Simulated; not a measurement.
# Si3C: one candidate of a structure search, part 3 of 4

Aim: relax a trial structure of Si3C and see where it ends.

DFT PBE, scalar-relativistic, plane waves, PAW. Earlier steps stand in the parts before.

## 6. Full relaxation

The end of the coarse run is made exact in the group found at a tolerance of 0.06 Å and reduced to its primitive cell.

input.yaml reads:

```yaml
crystal:
  lattice:
    - [3.8788239759, 0.0, 0.0]
    - [-1.9394119879, 3.3591600999, 0.0]
    - [0.0, 0.0, 8.944402303]
  atoms:
    - { symbol: Si, position: [0.6666666667, 0.3333333333, 0.5417274165] }
    - { symbol: Si, position: [0.3333333333, 0.6666666667, 0.4582725835] }
    - { symbol: Si, position: [0.6666666667, 0.3333333333, 0.9582725835] }
    - { symbol: Si, position: [0.3333333333, 0.6666666667, 0.0417274165] }
    - { symbol: Si, position: [0.0, 0.0, 0.75] }
    - { symbol: Si, position: [0.0, 0.0, 0.25] }
    - { symbol: C, position: [0.6666666667, 0.3333333333, 0.75] }
    - { symbol: C, position: [0.3333333333, 0.6666666667, 0.25] }
basis:
  ecutwfc: 420
kpoints:
  mp_grid: { grid: [12, 12, 4] }
hamiltonian:
  xc: pbe
scf:
  occupations: { method: gaussian, width: 0.1 }
output:
  forces: true
  stress: true
  eigenvalues: true
relax:
  adjacent_minimum: "off"
  f_tol: 0.01
  max_steps: 80
  cell: { stress_tol: 0.05 }
```

Command:

```bash
> dft run input.yaml --threads 1 --pin off --max-ram 2560MiB --backend cpu --events-out ev --progress --plain --runs-dir out
```

Log:

```text
Warning: RAYON_NUM_THREADS=1 ignored (pool sized by the plan → 1); use --threads N
Engine: dft, aarch64-unknown-linux-gnu
Pseudopotentials: kind: paw
Pseudopotential: Si, paw, valence charge 4, recommended cutoff 420 eV (normal), Si.paw
Pseudopotential: C, paw, valence charge 4, recommended cutoff 420 eV (normal), C.paw
Functional definition: PBE
  parameter kappa = 0.804
  parameter beta = 0.06672455060314922
  exchange = pbe_x(kappa = kappa, mu = beta*pi^2/3)
  correlation = pbe_c(beta = beta)
Crystal: 8 atoms, lattice volume = 116.542 Å³
Basis set: ecut = 420 eV, 2273 PW (Γ), exchange–correlation on 54×54×120 points (8 copies of the dense FFT grid, shifted against one another)
Bands: 24, of which v1, the nominal top of the filled ones, is band 16 counted from 1 (15 counted from 0)
Symmetry: 24 space group operations
Space group: P63/mmc (ITA 194), of the structure as read, at distance tolerance 4.9e-5 Å
k-points: 57 of 576
Non-local potential: Si, projectors of the file, l = 0: 2, l = 1: 2, l = 2: 2
Non-local potential: C, projectors of the file, l = 0: 2, l = 1: 2, l = 2: 1
PAW form: soft (Blöchl's): semilocal exchange-correlation on the pseudo side does not see the compensation charge
PAW one-centre angular grid: Si, 110 points (default); XC on 64 Gauss nodes
PAW one-centre angular grid: C, 110 points (default); XC on 64 Gauss nodes
Initial density: superposition of atomic densities (neutral atoms: chi_scale 0, normalization atom), corrected by the library's trained network
Initial wavefunctions: pseudopotential atomic-orbital guess
Functional: x = pbe(κ = 0.804, μ = 0.2195149727645171), c = pbe(β = 0.06672455060314922)
SCF iter   1: F=—  HF=-4310.783798 eV  |F-HF|=—  |Δ(HF+E_count)|=         —  Δρ=3.84e-3  dr2=3.17e-2  ethr=1.77e-3  ⟨swp⟩=6.2  Hψ=7669  notcnv=0  defer=1
preconditioner: auto → Kerker (q_TF=auto, 2.200 Å⁻¹)  [metal: Δε(μ)=0.013 eV  Ē_g=8.795 eV  σ=0.100 eV  W_gap=0.07  n_scr=24 (ndim 8)  ℏωp=19.5 eV  f_vac=0.000  D(μ)=3.80/eV (n_scr^D=36)]
SCF iter   2: F=—  HF=-4310.780423 eV  |F-HF|=—  |Δ(HF+E_count)|=   3.38e-3  Δρ=2.09e-3  dr2=8.20e-3  ethr=9.90e-5  ⟨swp⟩=1.3  Hψ=2029  notcnv=0  defer=3
SCF iter   3: F=—  HF=-4310.779459 eV  |F-HF|=—  |Δ(HF+E_count)|=   9.64e-4  Δρ=6.46e-4  dr2=1.13e-3  ethr=2.56e-5  ⟨swp⟩=2.5  Hψ=2105  notcnv=0  defer=3
SCF iter   4: F=—  HF=-4310.779302 eV  |F-HF|=—  |Δ(HF+E_count)|=   1.57e-4  Δρ=1.93e-4  dr2=7.14e-5  ethr=3.52e-6  ⟨swp⟩=2.6  Hψ=2118  notcnv=0  defer=3
SCF iter   5: F=—  HF=-4310.778973 eV  |F-HF|=—  |Δ(HF+E_count)|=   3.29e-4  Δρ=5.37e-5  dr2=3.93e-6  ethr=2.23e-7  ⟨swp⟩=2.7  Hψ=2164  notcnv=0  defer=3
SCF iter   6: F=-4310.778976 eV  HF=-4310.778976 eV  |F-HF|=9.63e-8  |Δ(HF+E_count)|=   2.84e-6  Δρ=9.37e-6  dr2=8.57e-8  ethr=3.13e-10  ⟨swp⟩=8.4  Hψ=7576  notcnv=0
SCF 1 converged in 6 iterations: F = -4310.778976 eV  dr2 = 8.57e-8
relax step   1: F+E_penalty+E_count = -4310.77897588 eV  Δ(F+E_penalty+E_count) = +0.000e0 eV  max|allowed force component| = 1.458e-2 eV/Å  Δτ_max = 0.0000 Å  P = -0.396 GPa  Ω = 116.542 Å³  (6 SCF iters, dr2 threshold 1.00e-7 eV, accepted)
Crystal: 8 atoms, lattice volume = 116.251 Å³
Basis set: ecut = 420 eV, 2263 PW (Γ), exchange–correlation on 54×54×120 points (8 copies of the dense FFT grid, shifted against one another)
Initial density: handed on by an earlier stage of this run
Initial wavefunctions: those handed on with the density
iter 1 solved again at ethr=1.19e-5 eV; its pass at ethr=3.10e-3 eV (dr2=3.81e-3 eV) is discarded
SCF iter   1: F=—  HF=-4310.809827 eV  |F-HF|=—  |Δ(HF+E_count)|=         —  Δρ=1.97e-3  dr2=3.97e-3  ethr=1.19e-5  ⟨swp⟩=1.6  Hψ=8084  notcnv=0
preconditioner: auto → Kerker (q_TF=auto, 2.200 Å⁻¹)  [metal: Δε(μ)=0.006 eV  Ē_g=8.818 eV  σ=0.100 eV  W_gap=0.04  n_scr=24 (ndim 8)  ℏωp=19.5 eV  f_vac=0.000  D(μ)=3.87/eV (n_scr^D=36)]
SCF iter   2: F=—  HF=-4310.809045 eV  |F-HF|=—  |Δ(HF+E_count)|=   7.82e-4  Δρ=1.15e-3  dr2=1.43e-3  ethr=1.19e-5  ⟨swp⟩=1.0  Hψ=1368  notcnv=0
SCF iter   3: F=—  HF=-4310.808636 eV  |F-HF|=—  |Δ(HF+E_count)|=   4.09e-4  Δρ=1.10e-4  dr2=1.66e-5  ethr=4.46e-6  ⟨swp⟩=2.7  Hψ=2335  notcnv=0
SCF iter   4: F=—  HF=-4310.808313 eV  |F-HF|=—  |Δ(HF+E_count)|=   3.23e-4  Δρ=5.56e-5  dr2=6.58e-6  ethr=5.19e-8  ⟨swp⟩=2.0  Hψ=2265  notcnv=0
SCF iter   5: F=-4310.808312 eV  HF=-4310.808312 eV  |F-HF|=1.46e-8  |Δ(HF+E_count)|=   1.12e-6  Δρ=1.50e-5  dr2=3.73e-7  ethr=2.50e-9  ⟨swp⟩=3.9  Hψ=6338  notcnv=0
SCF 2 converged in 5 iterations: F = -4310.808312 eV  dr2 = 3.73e-7
relax step   2: F+E_penalty+E_count = -4310.80831203 eV  Δ(F+E_penalty+E_count) = -2.934e-2 eV  max|allowed force component| = 1.221e-1 eV/Å  Δτ_max = 0.0185 Å  P = -0.465 GPa  Ω = 116.251 Å³  energy of the carried Pulay correction = +1.842e-4 eV  (5 SCF iters, dr2 threshold 8.00e-7 eV, accepted)
Crystal: 8 atoms, lattice volume = 115.396 Å³
iter 1 solved again at ethr=3.44e-5 eV; its pass at ethr=3.10e-3 eV (dr2=1.10e-2 eV) is discarded
SCF iter   1: F=—  HF=-4310.824824 eV  |F-HF|=—  |Δ(HF+E_count)|=         —  Δρ=2.79e-3  dr2=1.06e-2  ethr=3.44e-5  ⟨swp⟩=1.5  Hψ=8090  notcnv=0
preconditioner: auto → Kerker (q_TF=auto, 2.203 Å⁻¹)  [metal: Δε(μ)=0.023 eV  Ē_g=8.853 eV  σ=0.100 eV  W_gap=0.13  n_scr=24 (ndim 8)  ℏωp=19.6 eV  f_vac=0.000  D(μ)=3.82/eV (n_scr^D=36)]
SCF iter   2: F=—  HF=-4310.822552 eV  |F-HF|=—  |Δ(HF+E_count)|=   2.27e-3  Δρ=1.55e-3  dr2=2.75e-3  ethr=3.30e-5  ⟨swp⟩=1.0  Hψ=1368  notcnv=0
SCF iter   3: F=—  HF=-4310.821682 eV  |F-HF|=—  |Δ(HF+E_count)|=   8.70e-4  Δρ=3.59e-4  dr2=2.87e-4  ethr=8.60e-6  ⟨swp⟩=2.1  Hψ=2283  notcnv=0
SCF iter   4: F=—  HF=-4310.821317 eV  |F-HF|=—  |Δ(HF+E_count)|=   3.65e-4  Δρ=8.63e-5  dr2=1.52e-5  ethr=8.96e-7  ⟨swp⟩=2.6  Hψ=2127  notcnv=0
SCF iter   5: F=-4310.821316 eV  HF=-4310.821316 eV  |F-HF|=1.27e-7  |Δ(HF+E_count)|=   1.93e-6  Δρ=1.92e-5  dr2=5.42e-7  ethr=2.50e-9  ⟨swp⟩=4.6  Hψ=7197  notcnv=0
SCF 3 converged in 5 iterations: F = -4310.821316 eV  dr2 = 5.42e-7
relax step   3: F+E_penalty+E_count = -4310.82131565 eV  Δ(F+E_penalty+E_count) = -1.300e-2 eV  max|allowed force component| = 2.671e-2 eV/Å  Δτ_max = 0.0092 Å  P = -0.371 GPa  Ω = 115.396 Å³  energy of the carried Pulay correction = +7.278e-4 eV  (5 SCF iters, dr2 threshold 8.00e-7 eV, accepted)
Crystal: 8 atoms, lattice volume = 114.949 Å³
iter 1 solved again at ethr=2.50e-6 eV; its pass at ethr=3.10e-3 eV (dr2=8.01e-4 eV) is discarded
SCF iter   1: F=—  HF=-4310.823593 eV  |F-HF|=—  |Δ(HF+E_count)|=         —  Δρ=7.92e-4  dr2=1.02e-3  ethr=2.50e-6  ⟨swp⟩=2.3  Hψ=7350  notcnv=0
preconditioner: auto → Kerker (q_TF=auto, 2.205 Å⁻¹)  [metal: Δε(μ)=0.046 eV  Ē_g=8.877 eV  σ=0.100 eV  W_gap=0.25  n_scr=24 (ndim 8)  ℏωp=19.6 eV  f_vac=0.000  D(μ)=3.58/eV (n_scr^D=36)]
SCF iter   2: F=—  HF=-4310.823351 eV  |F-HF|=—  |Δ(HF+E_count)|=   2.41e-4  Δρ=3.79e-4  dr2=1.92e-4  ethr=2.50e-6  ⟨swp⟩=2.6  Hψ=2121  notcnv=0
SCF iter   3: F=—  HF=-4310.822967 eV  |F-HF|=—  |Δ(HF+E_count)|=   3.85e-4  Δρ=1.11e-4  dr2=1.87e-5  ethr=5.99e-7  ⟨swp⟩=2.2  Hψ=2294  notcnv=0
SCF iter   4: F=-4310.822962 eV  HF=-4310.822962 eV  |F-HF|=1.29e-7  |Δ(HF+E_count)|=   4.65e-6  Δρ=2.19e-5  dr2=6.74e-7  ethr=2.50e-9  ⟨swp⟩=4.4  Hψ=7229  notcnv=0
SCF 4 converged in 4 iterations: F = -4310.822962 eV  dr2 = 6.74e-7
relax step   4: F+E_penalty+E_count = -4310.82296221 eV  Δ(F+E_penalty+E_count) = -1.647e-3 eV  max|allowed force component| = 4.711e-3 eV/Å  Δτ_max = 0.0049 Å  P = +0.164 GPa  Ω = 114.949 Å³  energy of the carried Pulay correction = +1.014e-3 eV  (4 SCF iters, dr2 threshold 8.00e-7 eV, accepted)
Crystal: 8 atoms, lattice volume = 115.135 Å³
iter 1 solved again at ethr=2.73e-7 eV; its pass at ethr=3.10e-3 eV (dr2=8.75e-5 eV) is discarded
SCF iter   1: F=—  HF=-4310.823279 eV  |F-HF|=—  |Δ(HF+E_count)|=         —  Δρ=2.31e-4  dr2=8.95e-5  ethr=2.73e-7  ⟨swp⟩=1.1  Hψ=6363  notcnv=0
preconditioner: auto → Kerker (q_TF=auto, 2.204 Å⁻¹)  [metal: Δε(μ)=0.045 eV  Ē_g=8.865 eV  σ=0.100 eV  W_gap=0.25  n_scr=24 (ndim 8)  ℏωp=19.6 eV  f_vac=0.000  D(μ)=3.61/eV (n_scr^D=36)]
SCF iter   2: F=—  HF=-4310.822929 eV  |F-HF|=—  |Δ(HF+E_count)|=   3.50e-4  Δρ=7.77e-5  dr2=1.20e-5  ethr=2.73e-7  ⟨swp⟩=2.6  Hψ=2220  notcnv=0
SCF iter   3: F=—  HF=-4310.822926 eV  |F-HF|=—  |Δ(HF+E_count)|=   3.43e-6  Δρ=2.90e-5  dr2=1.82e-6  ethr=3.76e-8  ⟨swp⟩=2.1  Hψ=2042  notcnv=0
SCF iter   4: F=-4310.822925 eV  HF=-4310.822925 eV  |F-HF|=1.28e-8  |Δ(HF+E_count)|=   5.18e-7  Δρ=5.18e-6  dr2=6.34e-8  ethr=4.50e-10  ⟨swp⟩=3.3  Hψ=5753  notcnv=0
SCF 5 converged in 4 iterations: F = -4310.822925 eV  dr2 = 6.34e-8
relax step   5: F+E_penalty+E_count = -4310.82292512 eV  Δ(F+E_penalty+E_count) = +3.709e-5 eV  max|allowed force component| = 4.530e-3 eV/Å  Δτ_max = 0.0001 Å  P = -0.028 GPa  Ω = 115.135 Å³  energy of the carried Pulay correction = +8.949e-4 eV  (4 SCF iters, dr2 threshold 1.44e-7 eV, accepted)
Basis set: ecut = 420 eV, 2263 PW (Γ), exchange–correlation on 54×54×128 points (8 copies of the dense FFT grid, shifted against one another)
Initial wavefunctions: pseudopotential atomic-orbital guess (no wavefunctions were taken with the density)
iter 1 solved again at ethr=9.57e-8 eV; its pass at ethr=3.10e-3 eV (dr2=3.06e-5 eV) is discarded
SCF iter   1: F=—  HF=-4310.822645 eV  |F-HF|=—  |Δ(HF+E_count)|=         —  Δρ=6.79e-5  dr2=5.85e-7  ethr=9.57e-8  ⟨swp⟩=3.1  Hψ=11305  notcnv=0
preconditioner: auto → Kerker (q_TF=auto, 2.204 Å⁻¹)  [metal: Δε(μ)=0.045 eV  Ē_g=8.866 eV  σ=0.100 eV  W_gap=0.25  n_scr=24 (ndim 8)  ℏωp=19.6 eV  f_vac=0.000  D(μ)=3.61/eV (n_scr^D=36)]
SCF iter   2: F=—  HF=-4310.822854 eV  |F-HF|=—  |Δ(HF+E_count)|=   2.08e-4  Δρ=3.63e-5  dr2=1.80e-7  ethr=1.83e-9  ⟨swp⟩=2.0  Hψ=2272  notcnv=0
SCF iter   3: F=—  HF=-4310.822855 eV  |F-HF|=—  |Δ(HF+E_count)|=   1.11e-6  Δρ=3.65e-6  dr2=1.54e-8  ethr=5.61e-10  ⟨swp⟩=2.0  Hψ=2251  notcnv=0
SCF iter   4: F=—  HF=-4310.822855 eV  |F-HF|=—  |Δ(HF+E_count)|=   2.17e-9  Δρ=1.36e-6  dr2=2.59e-9  ethr=4.82e-11  ⟨swp⟩=2.9  Hψ=2385  notcnv=0
SCF iter   5: F=—  HF=-4310.822855 eV  |F-HF|=—  |Δ(HF+E_count)|=  9.20e-10  Δρ=4.24e-7  dr2=2.61e-10  ethr=8.09e-12  ⟨swp⟩=2.5  Hψ=2271  notcnv=0
SCF iter   6: F=-4310.822855 eV  HF=-4310.822855 eV  |F-HF|=5.46e-12  |Δ(HF+E_count)|=  9.55e-11  Δρ=2.37e-7  dr2=2.19e-11  ethr=1.00e-12  ⟨swp⟩=4.4  Hψ=4738  notcnv=0
SCF 6 converged in 6 iterations: F = -4310.822855 eV  dr2 = 2.19e-11
relax step   6: F+E_penalty+E_count = -4310.82285493 eV  Δ(F+E_penalty+E_count) = +7.020e-5 eV  max|allowed force component| = 4.378e-3 eV/Å  Δτ_max = 0.0000 Å  P = -0.028 GPa  Ω = 115.135 Å³  stress off target by 5.06e-2 GPa  SCF on the basis re-selected at this cell (its energy is not comparable with the rows above)  (6 SCF iters)
basis re-selected at this cell: Δ(F+E_penalty+E_count) = +7.020e-5 eV, ΔP = -0.001 GPa vs the last step (what re-selecting the basis moved, of the pressure what is left beyond the Pulay correction that the steps carried, after the strain that the cell walked since its last selection, with what the two solves' SCF thresholds leave and, on support functions, any second-order correction that the steps lacked; it is no measure of the basis error at this ecutwfc). The dense FFT grid was sized anew with the basis: this SCF ran on 27×27×64 points, the steps before it on 27×27×60, so part of this shift can come from that change (see relax.cell in the input reference). This SCF's stress stands 5.06e-2 GPa from its target on what of the cell is left free (relax.cell.stress_tol is 5.00e-2 GPa) and its largest allowed force component is 4.38e-3 eV/Å (relax.f_tol is 1.00e-2 eV/Å): not within both, so this SCF does not close the relaxation
Crystal: 8 atoms, lattice volume = 115.094 Å³
iter 1 solved again at ethr=1.66e-8 eV; its pass at ethr=3.10e-3 eV (dr2=5.32e-6 eV) is discarded
SCF iter   1: F=—  HF=-4310.822692 eV  |F-HF|=—  |Δ(HF+E_count)|=         —  Δρ=7.26e-5  dr2=6.05e-6  ethr=1.66e-8  ⟨swp⟩=2.1  Hψ=7401  notcnv=0
preconditioner: auto → Kerker (q_TF=auto, 2.204 Å⁻¹)  [metal: Δε(μ)=0.045 eV  Ē_g=8.868 eV  σ=0.100 eV  W_gap=0.25  n_scr=24 (ndim 8)  ℏωp=19.6 eV  f_vac=0.000  D(μ)=3.61/eV (n_scr^D=36)]
SCF iter   2: F=—  HF=-4310.822898 eV  |F-HF|=—  |Δ(HF+E_count)|=   2.06e-4  Δρ=3.97e-5  dr2=2.15e-6  ethr=1.66e-8  ⟨swp⟩=2.2  Hψ=2191  notcnv=0
SCF iter   3: F=—  HF=-4310.822897 eV  |F-HF|=—  |Δ(HF+E_count)|=   6.06e-7  Δρ=7.03e-6  dr2=7.86e-8  ethr=6.72e-9  ⟨swp⟩=2.5  Hψ=2328  notcnv=0
SCF iter   4: F=—  HF=-4310.822897 eV  |F-HF|=—  |Δ(HF+E_count)|=   1.60e-8  Δρ=2.49e-6  dr2=1.31e-8  ethr=2.45e-10  ⟨swp⟩=2.8  Hψ=2387  notcnv=0
SCF iter   5: F=-4310.822897 eV  HF=-4310.822897 eV  |F-HF|=1.56e-10  |Δ(HF+E_count)|=  6.46e-11  Δρ=7.48e-7  dr2=7.48e-10  ethr=2.00e-11  ⟨swp⟩=4.1  Hψ=4365  notcnv=0
SCF 7 converged in 5 iterations: F = -4310.822897 eV  dr2 = 7.48e-10
relax step   7: F+E_penalty+E_count = -4310.82289722 eV  Δ(F+E_penalty+E_count) = -4.229e-5 eV  max|allowed force component| = 8.122e-5 eV/Å  Δτ_max = 0.0006 Å  P = -0.001 GPa  Ω = 115.094 Å³  energy of the carried Pulay correction = +2.209e-5 eV  (5 SCF iters, dr2 threshold 6.41e-9 eV, accepted)
iter 1 solved again at ethr=8.92e-8 eV; its pass at ethr=3.10e-3 eV (dr2=2.86e-5 eV) is discarded
SCF iter   1: F=—  HF=-4310.822668 eV  |F-HF|=—  |Δ(HF+E_count)|=         —  Δρ=3.40e-6  dr2=4.97e-9  ethr=8.92e-8  ⟨swp⟩=3.1  Hψ=11303  notcnv=0
eigensolver tolerance schedule: the retry pair's looser diagonalisation over-reported the residual by 5746.55 of it (diagonalisation noise at 0.20 of the residual, at the tolerance the schedule requests for it); recorded, not acted on — ethr = c·dr2/N_el stays at c = 1.0e-1
SCF iter   2: F=—  HF=-4310.822876 eV  |F-HF|=—  |Δ(HF+E_count)|=   2.07e-4  Δρ=1.99e-6  dr2=2.08e-9  ethr=1.55e-11  ⟨swp⟩=3.0  Hψ=3211  notcnv=0
SCF iter   3: F=—  HF=-4310.822876 eV  |F-HF|=—  |Δ(HF+E_count)|=  3.66e-10  Δρ=1.41e-6  dr2=9.02e-10  ethr=6.51e-12  ⟨swp⟩=1.0  Hψ=1368  notcnv=0
SCF iter   4: F=-4310.822876 eV  HF=-4310.822876 eV  |F-HF|=5.46e-12  |Δ(HF+E_count)|=  6.21e-10  Δρ=2.13e-7  dr2=6.97e-11  ethr=1.00e-12  ⟨swp⟩=3.9  Hψ=6026  notcnv=0
SCF 8 converged in 4 iterations: F = -4310.822876 eV  dr2 = 6.97e-11
relax step   8: F+E_penalty+E_count = -4310.82287575 eV  Δ(F+E_penalty+E_count) = +2.146e-5 eV  max|allowed force component| = 7.142e-5 eV/Å  Δτ_max = 0.0000 Å  P = -0.001 GPa  Ω = 115.094 Å³  stress off target by 1.88e-3 GPa  SCF on the basis re-selected at this cell (its energy is not comparable with the rows above)  (4 SCF iters)
basis re-selected at this cell: Δ(F+E_penalty+E_count) = +2.146e-5 eV, ΔP = -0.000 GPa vs the last step (what re-selecting the basis moved, of the pressure what is left beyond the Pulay correction that the steps carried, after the strain that the cell walked since its last selection, with what the two solves' SCF thresholds leave and, on support functions, any second-order correction that the steps lacked; it is no measure of the basis error at this ecutwfc). This SCF's stress stands 1.88e-3 GPa from its target on what of the cell is left free (relax.cell.stress_tol is 5.00e-2 GPa) and its largest allowed force component is 7.14e-5 eV/Å (relax.f_tol is 1.00e-2 eV/Å): within both
SCF converged after 4 iterations
Free energy (F): -4310.822876 eV
Harris-Foulkes:  -4310.822876 eV  (|F-HF|=5.46e-12)
Internal energy: -4310.804830 eV  (E = F + TS)
E sigma→0 (E₀):  -4310.813853 eV
Entropy (-TS):   -0.018046 eV (-2.256 meV/atom)
Fermi energy:    8.740152 eV
--- Per-component energies (eV) ---
  E_band       = 82.394222
  E_kinetic    = 419.725901
  E_local      = -320.475138  (includes V_loc(G=0)·N_el)
  E_nonlocal   = 207.418874
  E_hartree    = 101.124566
  E_xc         = -428.914047
  E_vxc        = -401.855108  (∫ρ·V_xc dr)
  E_paw        = -3271.814787  (= ΣΔE_a)
  E_vpaw       = -24.669380  (= ΣTr[D̂ρ^β])
  E_aug_tail   = 0.000049  (compensation charges beyond the density's cutoff)
  E_ewald      = -1017.870246
  E_smearing   = -0.018046  (= −TS)
  E_closure    = 0.000000  (closes the sum)
  Σ components = -4310.822876   (vs F -4310.822876, Δ=0.00e0)
--- Forces (eV/Å), atoms counted from 1 ---
  atom   1  Si    -0.00000000     0.00000000     0.00007142
  atom   2  Si     0.00000000    -0.00000000    -0.00007142
  atom   3  Si     0.00000000     0.00000000    -0.00007142
  atom   4  Si    -0.00000000    -0.00000000     0.00007142
  atom   5  Si    -0.00000000    -0.00000000     0.00000000
  atom   6  Si     0.00000000     0.00000000     0.00000000
  atom   7  C      0.00000000     0.00000000     0.00000000
  atom   8  C     -0.00000000    -0.00000000     0.00000000
  max |Σ_I F_I| component: 6.94e-17 eV/Å
--- Stress (GPa, compression-positive) ---
       -0.001879       0.000000       0.000000
        0.000000      -0.001879       0.000000
        0.000000       0.000000      -0.000065
  P = ⅓ Tr σ = -0.0013 GPa (-0.013 kbar)
--- Band table (eV; the first three rows and the last of 57) ---
  k-point 0: bands = ["-6.2305", "-5.4370", "-3.4510", "-0.1787", "0.5488", "4.6918", "4.6918", "4.9356", "4.9356", "4.9444", "5.5231", "5.7896", "7.7044", "7.7044", "8.5185", "8.5185", "9.1221", "10.0912", "10.4031", "10.4031", "10.7662", "10.7662", "10.8719", "11.5172"]
  k-point 1: bands = ["-6.1503", "-5.6147", "-3.0935", "-1.1569", "1.6435", "4.3198", "4.7243", "4.7243", "4.8961", "4.8961", "5.6283", "5.7695", "7.7945", "7.7945", "8.3506", "8.3506", "9.1991", "9.7745", "10.5588", "10.5588", "10.9986", "10.9986", "11.6201", "11.7857"]
  k-point 2: bands = ["-5.9233", "-5.9233", "-2.2504", "-2.2504", "3.0578", "3.0578", "4.8067", "4.8067", "4.8067", "4.8067", "5.7152", "5.7152", "8.0389", "8.0389", "8.0389", "8.0389", "9.4242", "9.4242", "10.9378", "10.9378", "10.9378", "10.9378", "12.2465", "12.2465"]
  k-point 56: bands = ["-4.2859", "-4.2859", "-0.5026", "-0.5026", "-0.2356", "-0.2356", "1.9463", "1.9463", "2.3037", "2.3037", "4.1099", "4.1099", "5.6824", "5.6824", "9.8494", "9.8494", "10.6477", "10.6477", "10.7176", "10.7176", "12.5852", "12.5852", "12.8393", "12.8393"]
--- Relaxed structure (6 steps of the walk, 6 accepted, 2 SCFs on fresh bases) ---
  F+E_penalty+E_count = -4310.82287575 eV   max|allowed force component| = 7.142e-5 eV/Å   (the final SCF, on the basis selected at the relaxed cell)
  cell:  # Å, volume = 115.0940 Å³
    - [3.81192480235104, -2.8369576550106914e-11, 0.0]
    - [-1.9059624011509513, 3.301223716166161, 0.0]
    - [0.0, 0.0, 9.146048746899181]
  atoms:
    - { symbol: Si, position: [0.6666666666666666, 0.33333333333333326, 0.5443333147056237] }
    - { symbol: Si, position: [0.3333333333333333, 0.6666666666666666, 0.4556666852943763] }
    - { symbol: Si, position: [0.6666666666666666, 0.33333333333333326, 0.9556666852943764] }
    - { symbol: Si, position: [0.3333333333333333, 0.6666666666666666, 0.04433331470562377] }
    - { symbol: Si, position: [-1.882938949364925e-32, -4.624916473938512e-32, 0.75] }
    - { symbol: Si, position: [2.1318836803100196e-32, 4.6096274938615695e-32, 0.25] }
    - { symbol: C, position: [0.6666666666666666, 0.33333333333333326, 0.75] }
    - { symbol: C, position: [0.3333333333333333, 0.6666666666666666, 0.25] }
```

It took 62 s on 1 thread of Arm Neoverse V2, shared host; peak memory 0.43 GiB.

Step by step:

| step | energy from step 1 (eV/cell) | largest force component (eV/Å) | pressure (GPa) | volume (Å³) |
| --- | --- | --- | --- | --- |
| 1 | 0.0000 | 0.0146 | -0.40 | 116.54 |
| 2 | -0.0293 | 0.1221 | -0.46 | 116.25 |
| 3 | -0.0423 | 0.0267 | -0.37 | 115.40 |
| 4 | -0.0440 | 0.0047 | 0.16 | 114.95 |
| 5 | -0.0439 | 0.0045 | -0.03 | 115.14 |
| 6 | -0.0439 | 0.0044 | -0.03 | 115.14 |
| 7 | -0.0439 | 0.0001 | 0.00 | 115.09 |
| 8 | -0.0439 | 0.0001 | 0.00 | 115.09 |

Step 1 is the start. Steps 6, 8 each repeat the geometry before them on a plane-wave basis chosen anew, so the energy can jump there without any move.

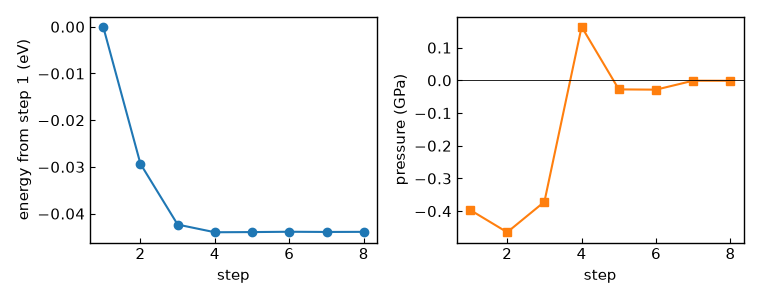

Energy and pressure along the relaxation.

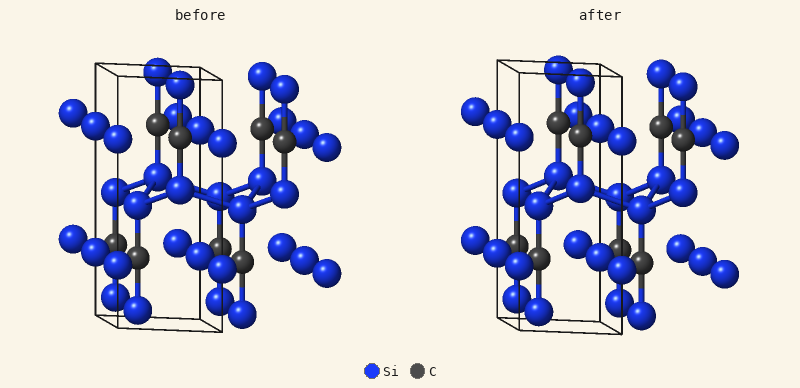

Before and after, at one scale.

|  | before | after | change |
| --- | --- | --- | --- |
| a (Å) | 3.879 | 3.812 | -1.7 % |
| b (Å) | 3.879 | 3.812 | -1.7 % |
| c (Å) | 8.944 | 9.146 | +2.3 % |
| volume (Å³/atom) | 14.57 | 14.39 | -1.2 % |
| shortest distance (Å) | 1.863 | 1.881 | +1.0 % |
| space group (0.01 Å) | P6_3/mmc | P6_3/mmc | same |

The run keeps the 24 symmetry operations of the start, so it could not have lowered the symmetry.

[end of part 3 of 4]
